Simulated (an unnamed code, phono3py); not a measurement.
# SrCl2 (Fm-3m): thermal conductivity with phono3py, part 4 of 5

The second- and third-order constants of SrCl2 come from an earlier supercell run; what does phono3py make of them?

Measurements to reproduce:
- thermal conductivity 2.3 W/m/K near room temperature (given in “Predicting the lattice thermal conductivity of solids by solving the Boltzmann transport equation: AFLOW - AAPL an automated, accurate and efficient framework”, 2017, arXiv:1611.05481)

phono3py 4.10.0; DFT RPBE, scalar-relativistic, plane waves, PAW; PAW set soft_1; phono3py on the unnamed code's force constants.

So far, κ at 300 K (W/m/K): step 2 (relaxation-time solution) 0.958; step 14 (boundary mean free path 0.03 micrometre) 0.787; step 15 (boundary mean free path 0.3 micrometre) 0.927; step 16 (solver LBTE) 0.972; step 17 (solver RTA with coherences (SMM19)) 1.20.

### 18. Gaussian smearing, third order supercell 2×2×2, supercell 4×4×4

A Gaussian replaces the tetrahedron method for energy conservation; its width must match the mesh.

phono3py.yaml reads:

```yaml
phono3py:
  version: "4.10.0"
  frequency_unit_conversion_factor: 15.633302
  symmetry_tolerance: 1.00000e-05

physical_unit:
  atomic_mass: "AMU"
  length: "angstrom"

space_group:
  type: "Fm-3m"
  number: 225
  Hall_symbol: "-F 4 2 3"

primitive_matrix:
- [  1.000000000000000,  0.000000000000000,  0.000000000000000 ]
- [  0.000000000000000,  1.000000000000000,  0.000000000000000 ]
- [  0.000000000000000,  0.000000000000000,  1.000000000000000 ]

supercell_matrix:
- [   2,   0,   0 ]
- [   0,   2,   0 ]
- [   0,   0,   2 ]

# [primitive_cell block left out]
unit_cell:
  lattice:
  - [     0.000000000000000,     3.590910452700000,     3.590910452700000 ] # a
  - [     3.590910452700000,     0.000000000000000,     3.590910452700000 ] # b
  - [     3.590910452700000,     3.590910452700000,     0.000000000000000 ] # c
  points:
  - symbol: Sr # 1
    coordinates: [  0.000000000000000,  0.000000000000000,  0.000000000000000 ]
    mass: 87.620000
    reduced_to: 1
  - symbol: Cl # 2
    coordinates: [  0.250000000000000,  0.250000000000000,  0.250000000000000 ]
    mass: 35.450000
    reduced_to: 2
  - symbol: Cl # 3
    coordinates: [  0.750000000000000,  0.750000000000000,  0.750000000000000 ]
    mass: 35.450000
    reduced_to: 3

# [supercell block left out]
phonon_supercell_matrix:
- [   4,   0,   0 ]
- [   0,   4,   0 ]
- [   0,   0,   4 ]

# [phonon_primitive_cell block left out]
# [phonon_supercell block left out]
nac:
  born_effective_charge:
  - # 1 (Sr)
    - [  2.511665287173259,  0.000000000000000,  0.000000000000000 ]
    - [  0.000000000000000,  2.511665287173259,  0.000000000000000 ]
    - [  0.000000000000000,  0.000000000000000,  2.511665287173259 ]
  - # 2 (Cl)
    - [ -1.255832643586629,  0.000000000000000,  0.000000000000000 ]
    - [  0.000000000000000, -1.255832643586630,  0.000000000000000 ]
    - [  0.000000000000000,  0.000000000000000, -1.255832643586630 ]
  - # 3 (Cl)
    - [ -1.255832643586629,  0.000000000000000,  0.000000000000000 ]
    - [  0.000000000000000, -1.255832643586630,  0.000000000000000 ]
    - [  0.000000000000000,  0.000000000000000, -1.255832643586630 ]
  dielectric_constant:
    - [  2.742667496170113,  0.000000000000000,  0.000000000000000 ]
    - [  0.000000000000000,  2.742667496170113,  0.000000000000000 ]
    - [  0.000000000000000,  0.000000000000000,  2.742667496170113 ]
  unit_conversion_factor: 14.399645
```

Command:

```bash
$ phono3py phono3py.yaml --mesh 15 15 15 --br --isotope --sigma 0.01 --ts 100 300 600
```

Log:

```text
[banner, memory and clock lines left out]
Rust backend (phonors) using rayon (8 threads).
Running in phono3py.load mode.
Spglib version 2.8.0
----------------------------- General settings -----------------------------
Run mode: conductivity-RTA
HDF5 data compression filter: gzip
Crystal structure was read from "phono3py.yaml".
Supercell (dim): [2 2 2]
Phonon supercell (dim-fc2): [4 4 4]
Primitive matrix:
  [1. 0. 0.]
  [0. 1. 0.]
  [0. 0. 1.]
Spacegroup: Fm-3m (225)
Use -v option to watch primitive cell, unit cell, and supercell structures.
NAC parameters were read from "phono3py.yaml".
fc3 was read from "fc3.hdf5".
fc2 was read from "fc2.hdf5".
----------------------------- Force constants ------------------------------
Max drift of fc3: -0.00000000 (xzx) -0.00000000 (xzx) -0.00000000 (xxz)
Max drift of fc2: 0.00000000 (xx) 0.00000000 (xx)
--------------------------- Calculation settings ---------------------------
Non-analytical term correction (NAC): True
NAC unit conversion factor:  14.39964
BZ integration: Smearing=0.01
Temperature:  100.0  300.0  600.0
Cutoff frequency: 0.01
Mesh sampling: [ 15 15 15 ]
Generating grid system ... [ 15 15 15 ]
fc3-r2q-transformation over three atoms: True
--------------------------- Phonon calculations ----------------------------
  PRB 50, 13035(R) (1994), PRB 55, 10355 (1997)
  G-cutoff distance: 0.92, Number of G-points: 307, Lambda: 0.16
Running harmonic phonon calculations...
-------------------- Lattice thermal conductivity (RTA) --------------------
Running heat capacity calculations...
Running velocity calculations...
Running isotope scattering calculations sigma=0.01...
======================= Grid point 0 (1/120) =======================
q-point: ( 0.00  0.00  0.00)
Boundary mean free path (millimeter): 1000.000
Mass variance parameters: 6.10e-05 5.83e-04 5.83e-04
Number of triplets: 120
Frequency     group velocity (x, y, z)     |gv|
  -0.000   (   0.000    0.000    0.000)    0.000
  -0.000   (   0.000    0.000    0.000)    0.000
   0.000   (   0.000    0.000    0.000)    0.000
   3.208   (   0.000    0.000    0.000)    0.000
   3.208   (   0.000    0.000    0.000)    0.000
   3.208   (   0.000    0.000    0.000)    0.000
   4.769   (   0.000    0.000    0.000)    0.000
   4.769   (   0.000    0.000    0.000)    0.000
   4.769   (   0.000    0.000    0.000)    0.000
======================= Grid point 1 (2/120) =======================
q-point: ( 0.07  0.00  0.00)
Boundary mean free path (millimeter): 1000.000
Mass variance parameters: 6.10e-05 5.83e-04 5.83e-04
Number of triplets: 344
Frequency     group velocity (x, y, z)     |gv|
   0.389   ( -13.796   13.796   13.796)   23.896
   0.389   ( -13.796   13.796   13.796)   23.896
   0.583   ( -20.708   20.708   20.708)   35.867
   3.218   (  -0.678    0.678    0.678)    1.173
   3.218   (  -0.678    0.678    0.678)    1.173
   4.753   (   1.119   -1.119   -1.119)    1.938
   4.753   (   1.119   -1.119   -1.119)    1.938
[...]
[117 grid points left out]
======================= Grid point 802 (120/120) =======================
q-point: (-0.27  0.47  0.20)
Boundary mean free path (millimeter): 1000.000
Mass variance parameters: 6.10e-05 5.83e-04 5.83e-04
Number of triplets: 904
Frequency     group velocity (x, y, z)     |gv|
[...]
1.920   ( -12.707   -7.219    0.000)   14.614
   2.028   (   2.015    0.351   -0.000)    2.045
   2.976   (  -0.748   21.496   -0.000)   21.509
   3.165   (   1.474  -19.847    0.000)   19.902
   3.831   (   0.667   26.878   -0.000)   26.886
   4.090   (  -2.202  -25.456    0.000)   25.551
   5.207   (   2.228    2.268   -0.000)    3.179
   5.548   (   1.182   -1.844    0.000)    2.191
=================== End of collection of collisions ===================
----------- Thermal conductivity (W/m-k) for sigma=0.01 -----------
#  T(K)        xx         yy         zz         yz         xz         xy
  100.0       2.900      2.900      2.900     -0.000     -0.000      0.000
  300.0       0.956      0.956      0.956     -0.000     -0.000      0.000
  600.0       0.479      0.479      0.479     -0.000     -0.000      0.000

Thermal conductivity related properties and sigma 0.01
were written into "kappa-m151515-s0.01.hdf5".
Summary of calculation was written in "phono3py.yaml".
```

Elapsed: 7.1 s, on 8 threads of Arm Neoverse N1, shared host; peak memory 0.25 GiB.

This step gave:

```yaml
kappa_at_300_k: 0.9564 W/m/K
kappa_xx_yy_zz_at_300_k: 0.9564, 0.9564, 0.9564 W/m/K
```

W/m/K. Kappa, by row:

```csv
T (K),xx,yy,zz,yz,xz,xy
100,2.9,2.9,2.9,0,0,0
300,0.9564,0.9564,0.9564,0,0,0
600,0.4786,0.4786,0.4786,0,0,0
```

With a width of 0.01 THz κ at 300 K is 0.956 W/(m K), -0.1 % from the tetrahedron value.

### 19. Gaussian smearing, third order supercell 2×2×2, supercell 4×4×4 (run 2)

A Gaussian replaces the tetrahedron method for energy conservation; its width must match the mesh.

phono3py.yaml is that of step 18.

Command:

```bash
$ phono3py phono3py.yaml --mesh 15 15 15 --br --isotope --sigma 0.1 --ts 100 300 600
```

Log:

```text
[banner, memory and clock lines left out]
Rust backend (phonors) using rayon (8 threads).
Running in phono3py.load mode.
Spglib version 2.8.0
----------------------------- General settings -----------------------------
Run mode: conductivity-RTA
HDF5 data compression filter: gzip
Crystal structure was read from "phono3py.yaml".
Supercell (dim): [2 2 2]
Phonon supercell (dim-fc2): [4 4 4]
Primitive matrix:
  [1. 0. 0.]
  [0. 1. 0.]
  [0. 0. 1.]
Spacegroup: Fm-3m (225)
Use -v option to watch primitive cell, unit cell, and supercell structures.
[...]
5.207   (   2.228    2.268   -0.000)    3.179
   5.548   (   1.182   -1.844    0.000)    2.191
=================== End of collection of collisions ===================
----------- Thermal conductivity (W/m-k) for sigma=0.1 -----------
#  T(K)        xx         yy         zz         yz         xz         xy
  100.0       2.876      2.876      2.876     -0.000     -0.000      0.000
  300.0       0.949      0.949      0.949     -0.000     -0.000      0.000
  600.0       0.475      0.475      0.475     -0.000     -0.000      0.000

Thermal conductivity related properties and sigma 0.1
were written into "kappa-m151515-s0.1.hdf5".
Summary of calculation was written in "phono3py.yaml".
```

Run time: 7.1 s. Hardware: 8 threads; peak memory 0.25 GiB; 40 s of CPU time.

Numbers from this step:

- κ at 300 K: 0.9493 W/m/K
- κ xx, yy, zz at 300 K: 0.9493, 0.9493, 0.9493 W/m/K

W/m/K. Kappa, by row:

```csv
T (K),xx,yy,zz,yz,xz,xy
100,2.876,2.876,2.876,0,0,0
300,0.9493,0.9493,0.9493,0,0,0
600,0.475,0.475,0.475,0,0,0
```

With a width of 0.1 THz κ at 300 K is 0.949 W/(m K), -0.9 % from the tetrahedron value.

### 20. Two-phonon phase space, third order supercell 2×2×2, supercell 4×4×4

The two-phonon density of states counts the channels open to a mode, without matrix elements.

phono3py.yaml is that of step 19.

Command:

```bash
$ phono3py phono3py.yaml --mesh 17 17 17 --jdos --gp 0 --num-freq-points 80
```

Log:

```text
[banner, memory and clock lines left out]
Rust backend (phonors) using rayon (8 threads).
Running in phono3py.load mode.
Spglib version 2.8.0
----------------------------- General settings -----------------------------
Run mode: jdos
HDF5 data compression filter: gzip
Crystal structure was read from "phono3py.yaml".
Supercell (dim): [2 2 2]
Phonon supercell (dim-fc2): [4 4 4]
Primitive matrix:
  [1. 0. 0.]
  [0. 1. 0.]
  [0. 0. 1.]
Spacegroup: Fm-3m (225)
Use -v option to watch primitive cell, unit cell, and supercell structures.
NAC parameters were read from "phono3py.yaml".
fc3 was read from "fc3.hdf5".
fc2 was read from "fc2.hdf5".
----------------------------- Force constants ------------------------------
Max drift of fc3: -0.00000000 (xzx) -0.00000000 (xzx) -0.00000000 (xxz)
Max drift of fc2: 0.00000000 (xx) 0.00000000 (xx)
--------------------------- Calculation settings ---------------------------
Non-analytical term correction (NAC): True
NAC unit conversion factor:  14.39964
BZ integration: Tetrahedron-method
Cutoff frequency: 0.01
Number of frequency sampling points: 80
Mesh sampling: [ 17 17 17 ]
Generating grid system ... [ 17 17 17 ]
  PRB 50, 13035(R) (1994), PRB 55, 10355 (1997)
  G-cutoff distance: 0.92, Number of G-points: 307, Lambda: 0.16
--------------------------------- Joint DOS ---------------------------------
Running harmonic phonon calculations...
======================= Grid point 0 (1/1) =======================
q-point: ( 0.00  0.00  0.00)
Number of triplets: 165
Frequency
  -0.000
  -0.000
   0.000
   3.208
   3.208
   3.208
   4.769
   4.769
   4.769
Tetrahedron method is used.
Calculations at 80 frequency points are divided into 8 batches.
1/8: [ 1  2  3  4  5  6  7  8  9 10]
2/8: [11 12 13 14 15 16 17 18 19 20]
3/8: [21 22 23 24 25 26 27 28 29 30]
4/8: [31 32 33 34 35 36 37 38 39 40]
5/8: [41 42 43 44 45 46 47 48 49 50]
6/8: [51 52 53 54 55 56 57 58 59 60]
7/8: [61 62 63 64 65 66 67 68 69 70]
8/8: [71 72 73 74 75 76 77 78 79 80]
JDOS is written into "jdos-m171717-g0.dat".
```

Wall time 1.7 s (8 threads); peak memory 0.25 GiB.

The joint density of states at Gamma has structure finer than the step of the table below, so its rows give means over 0.5 THz, whole bins alone (the curve runs from 0 to 12.4 THz). Peaks (THz: height): absorption class 0.94: 31.5, 1.89: 22.6; decay class 4.88: 11.5, 7.23: 18.6, 8.02: 18.1, 9.28: 10.7, 10.69: 6.07.

Joint density of states at Gamma against frequency; means over each step:

```csv
frequency (THz),absorption class (1/THz),decay class (1/THz)
0.5,23.2,0.0249
1.0,28.2,0.113
1.5,22.1,0.249
2.0,20.6,0.454
2.5,14.7,0.792
3.0,12.8,1.49
3.5,8.89,4.40
4.0,3.89,6.83
4.5,1.21,10.2
5.0,0.495,10.8
5.5,0.214,12.9
6.0,0.0318,14.3
6.5,0,15.2
7.0,0,16.5
7.5,0,15.7
8.0,0,14.8
8.5,0,10.7
9.0,0,8.29
9.5,0,7.27
10.0,0,4.11
10.5,0,4.49
11.0,0,1.80
11.5,0,0.580
12.0,0,0.177
```

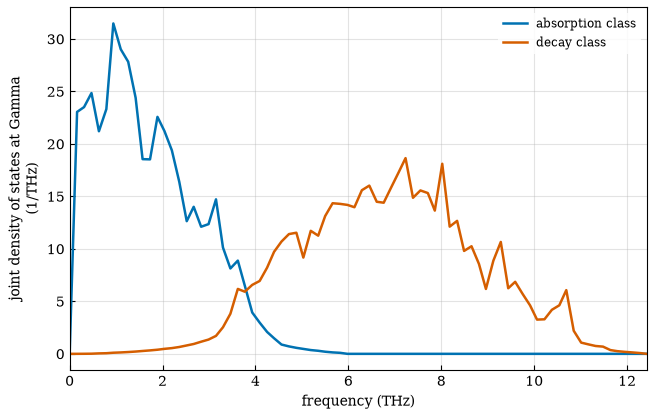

Joint density of states at Gamma, plotted against frequency.

### 21. Without the dipole term, third order supercell 2×2×2, supercell 4×4×4

Dropping the dipole term tests how much its part of the interpolation matters for κ.

phono3py.yaml is that of step 20.

Command:

```bash
$ phono3py phono3py.yaml --mesh 15 15 15 --br --isotope --nonac --ts 100 300 600
```

Log:

```text
Rust backend (phonors) using rayon (8 threads).
Running in phono3py.load mode.
Spglib version 2.8.0
----------------------------- General settings -----------------------------
Run mode: conductivity-RTA
HDF5 data compression filter: gzip
Crystal structure was read from "phono3py.yaml".
Supercell (dim): [2 2 2]
Phonon supercell (dim-fc2): [4 4 4]
Primitive matrix:
  [1. 0. 0.]
  [0. 1. 0.]
  [0. 0. 1.]
Spacegroup: Fm-3m (225)
Use -v option to watch primitive cell, unit cell, and supercell structures.
fc3 was read from "fc3.hdf5".
fc2 was read from "fc2.hdf5".
----------------------------- Force constants ------------------------------
Max drift of fc3: -0.00000000 (xzx) -0.00000000 (xzx) -0.00000000 (xxz)
Max drift of fc2: 0.00000000 (xx) 0.00000000 (xx)
--------------------------- Calculation settings ---------------------------
BZ integration: Tetrahedron-method
Temperature:  100.0  300.0  600.0
Cutoff frequency: 0.01
Mesh sampling: [ 15 15 15 ]
Generating grid system ... [ 15 15 15 ]
fc3-r2q-transformation over three atoms: True
--------------------------- Phonon calculations ----------------------------
Running harmonic phonon calculations...
-------------------- Lattice thermal conductivity (RTA) --------------------
Running heat capacity calculations...
Running velocity calculations...
Running isotope scattering calculations with tetrahedron method...
======================= Grid point 0 (1/120) =======================
q-point: ( 0.00  0.00  0.00)
Boundary mean free path (millimeter): 1000.000
Mass variance parameters: 6.10e-05 5.83e-04 5.83e-04
Number of triplets: 120
Frequency     group velocity (x, y, z)     |gv|
   0.000   (   0.000    0.000    0.000)    0.000
   0.000   (   0.000    0.000    0.000)    0.000
   0.000   (   0.000    0.000    0.000)    0.000
   3.208   (   0.000    0.000    0.000)    0.000
   3.208   (   0.000    0.000    0.000)    0.000
   3.208   (   0.000    0.000    0.000)    0.000
   4.769   (   0.000    0.000    0.000)    0.000
   4.769   (   0.000    0.000    0.000)    0.000
   4.769   (   0.000    0.000    0.000)    0.000
======================= Grid point 1 (2/120) =======================
q-point: ( 0.07  0.00  0.00)
Boundary mean free path (millimeter): 1000.000
Mass variance parameters: 6.10e-05 5.83e-04 5.83e-04
Number of triplets: 344
Frequency     group velocity (x, y, z)     |gv|
   0.381   ( -13.578   13.578   13.578)   23.518
   0.381   ( -13.578   13.578   13.578)   23.518
   0.594   ( -21.023   21.023   21.023)   36.414
   3.228   (  -1.312    1.312    1.312)    2.272
   3.228   (  -1.312    1.312    1.312)    2.272
   3.648   ( -28.099   28.099   28.099)   48.668
   4.751   (   1.230   -1.230   -1.230)    2.131
[...]
[117 grid points left out]
======================= Grid point 802 (120/120) =======================
q-point: (-0.27  0.47  0.20)
Boundary mean free path (millimeter): 1000.000
Mass variance parameters: 6.10e-05 5.83e-04 5.83e-04
Number of triplets: 904
Frequency     group velocity (x, y, z)     |gv|
[...]
1.926   ( -13.435   -8.434    0.000)   15.863
   2.032   (   1.302   -0.246   -0.000)    1.325
   2.984   (   0.368   18.924   -0.000)   18.927
   3.150   (   2.448  -17.982    0.000)   18.148
   3.835   (   0.426   26.427   -0.000)   26.431
   4.084   (  -1.842  -24.853    0.000)   24.921
   5.207   (   2.716    1.634   -0.000)    3.169
   5.543   (   1.724   -1.263   -0.000)    2.137
=================== End of collection of collisions ===================
----------- Thermal conductivity (W/m-k) with tetrahedron method -----------
#  T(K)        xx         yy         zz         yz         xz         xy
  100.0       2.856      2.856      2.856     -0.000     -0.000      0.000
  300.0       0.951      0.951      0.951     -0.000     -0.000      0.000
  600.0       0.476      0.476      0.476     -0.000     -0.000      0.000

Thermal conductivity related properties were written into
"kappa-m151515.hdf5".
Summary of calculation was written in "phono3py.yaml".
```

Wall time 9.7 s (8 threads); peak memory 0.25 GiB.

Numbers from this step:

| Quantity | Value |
| --- | --- |
| κ at 300 K | 0.9507 W/m/K |
| κ xx, yy, zz at 300 K | 0.9507, 0.9507, 0.9507 W/m/K |

W/m/K. Kappa, by row:

```csv
T (K),xx,yy,zz,yz,xz,xy
100,2.856,2.856,2.856,0,0,0
300,0.9507,0.9507,0.9507,0,0,0
600,0.4763,0.4763,0.4763,0,0,0
```

κ at 300 K goes from 0.958 to 0.951 W/(m K). Only the interpolation between the solved wavevectors changes, and the fewer these are, the more it matters.

(Continued in part 5 of 5.)

[Logs are printed without paths, hosts, clocks, repeated set-up lines and the standing remarks that a program may print on its own settings, such as how far it seeks lower states.]

[Hosts, paths, dates, database ids (printed as entryN), source tags and the programs' standing remarks are cut or masked in the printed files.]

[A step with changed settings may run another functional than the one named; its input shows which.]

[Pressures of single members of a volume series are the stress at the run's cutoff; with an incomplete basis they can lie off −dE/dV of the same runs, and they are not shown converged.]
